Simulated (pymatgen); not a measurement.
# How thermal motion changes the powder pattern of Al₂ZnS₄

Al₂ZnS₄ (space group R3̄m, No. 166), a = 3.696 Å and c = 36.581 Å (computed by DFT). The lines were computed for Mo Kα radiation (0.7107 Å) by kinematic theory, once with the atoms at rest and then with B factors that average 1.57 Å², 3.14 Å² and 6.28 Å². Each pattern is scaled to its strongest line; the right panel compares each line with its height for atoms at rest, relative to the line at the lowest angle.

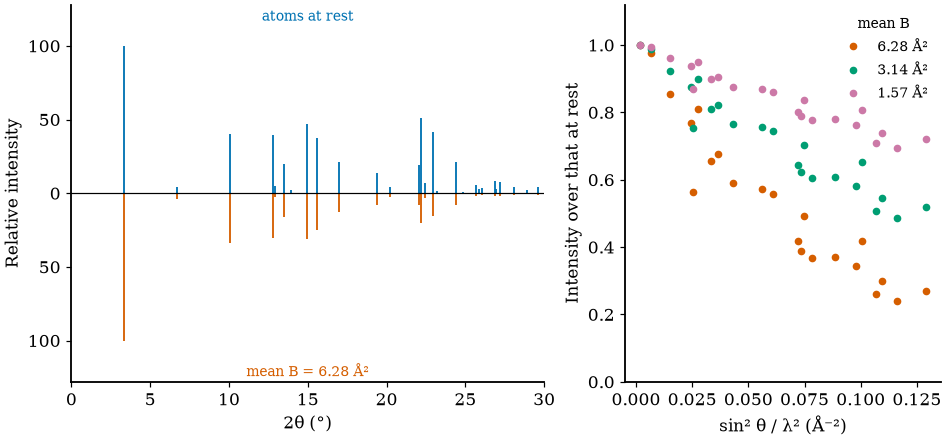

Thermal motion leaves every line where it is and weakens it by exp(−2B sin² θ/λ²), the more the higher the angle. (0 2 13) at 29.60°, the line at the highest angle that all runs share, keeps 27 % of its intensity when B averages 6.28 Å², measured against (003) at 3.34°. The formula with that mean B gives 20 %. The difference comes from the atoms' unlike B factors, which weigh differently in each line. Whether Al₂ZnS₄ takes this structure at room conditions isn't tested here.

Run times and hardware (pymatgen, X-ray powder pattern, Al2ZnS4): 4 runs, 1.5 s each, on 1 thread of Arm Neoverse V1, shared host.
